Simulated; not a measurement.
# LuAs: vibrational heat capacity

LuAs in the cubic space group Fm3̄m, a = 5.547 Å. The phonons behind the curve were computed with LDA by density-functional perturbation theory on 4 × 4 × 4 wavevectors (a plane-wave cutoff of 420 eV and 12 × 12 × 12 k-points), at the computed lattice constants.

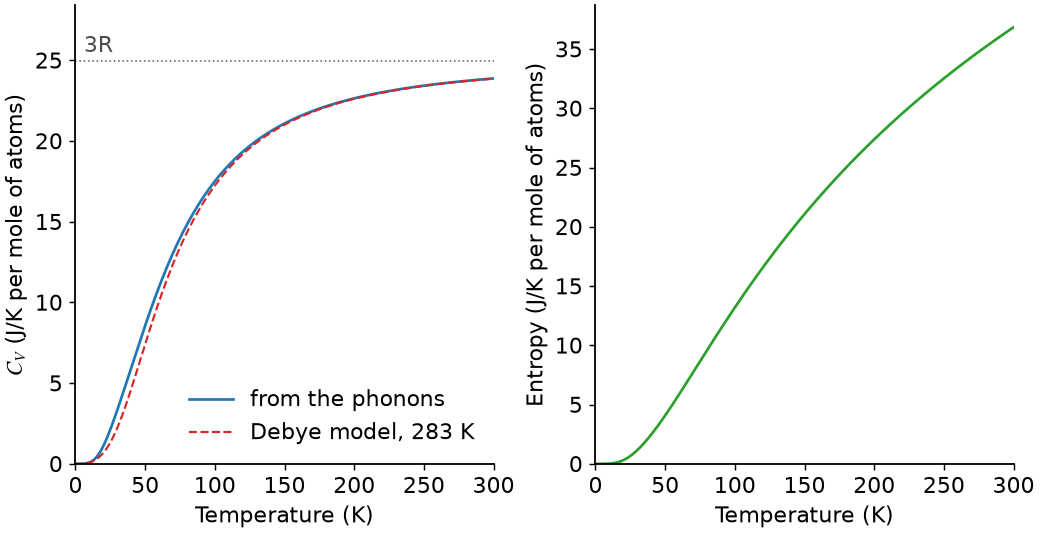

At 300 K the heat capacity is 23.9 J/K per mole of atoms, 96 % of the classical 3R = 24.9. It passes half of the classical value at 67 K. The highest phonon frequency is 214 cm⁻¹, which corresponds to 309 K: far below that temperature the stiffest modes are hardly excited. The dashed line is a Debye model with 283 K, taken from the second moment of the spectrum. It departs most near 39 K, where it is 1.3 J/K lower than the sum over the computed modes. The vibrational entropy at 300 K is 36.8 J/K per mole of atoms. All of this is harmonic, at constant volume.

Cost of the run (DFPT phonons, LDA, LuAs, 2 atoms, k-mesh 12×12×12, cutoff 420 eV, q-mesh 4×4×4): 11 min of wall time on 4 threads of AMD EPYC 7R43 (Zen 3), shared host.
